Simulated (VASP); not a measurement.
# Electron bands of WTe₂, by element

A single layer of WTe₂ with a hexagonal cell, 3.5 Å from its lowest to its highest nuclei, a = 3.562 Å in the plane. An LDA calculation by VASP (a plane-wave cutoff of 300 eV and 9 × 9 × 1 k-points). The size of the dots shows how much of each state lies on each element, as shares of the weight projected on atoms.

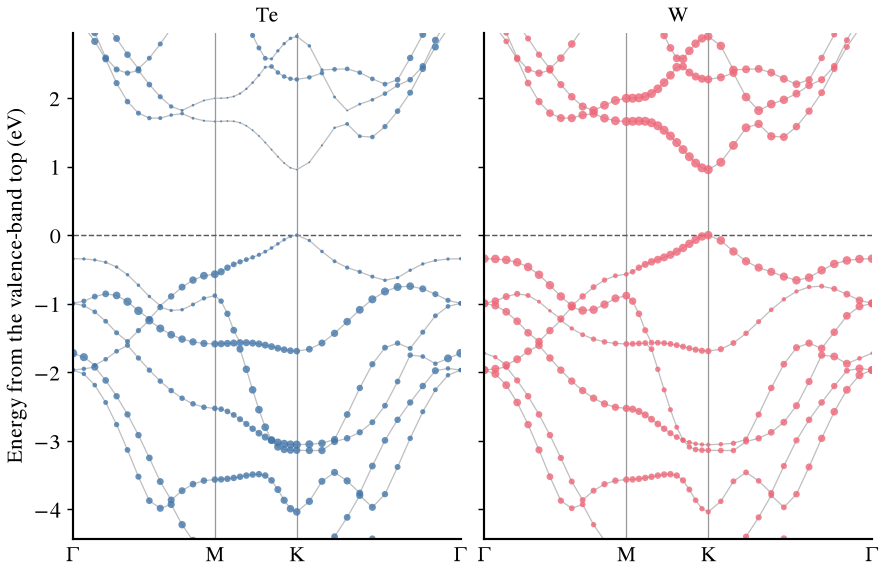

At the valence-band top, at K, 86 % of the weight lies on W and 14 % on Te. At the conduction-band bottom, at K, 97 % of the weight lies on W and 3 % on Te. Both band edges lie at K on this path. The smallest gap on the path, 0.95 eV, is a vertical one to within 0.01 eV. Gaps from LDA tend to fall short of measured ones, often by a third or more. Spin–orbit coupling is left out.

Cost of the run (VASP, SCF, bands and DOS, LDA, Te2W, 3 atoms, k-mesh 9×9×1, cutoff 300 eV): 31 s of wall time on 2 MPI ranks of AMD EPYC 7R43 (Zen 3), shared host.
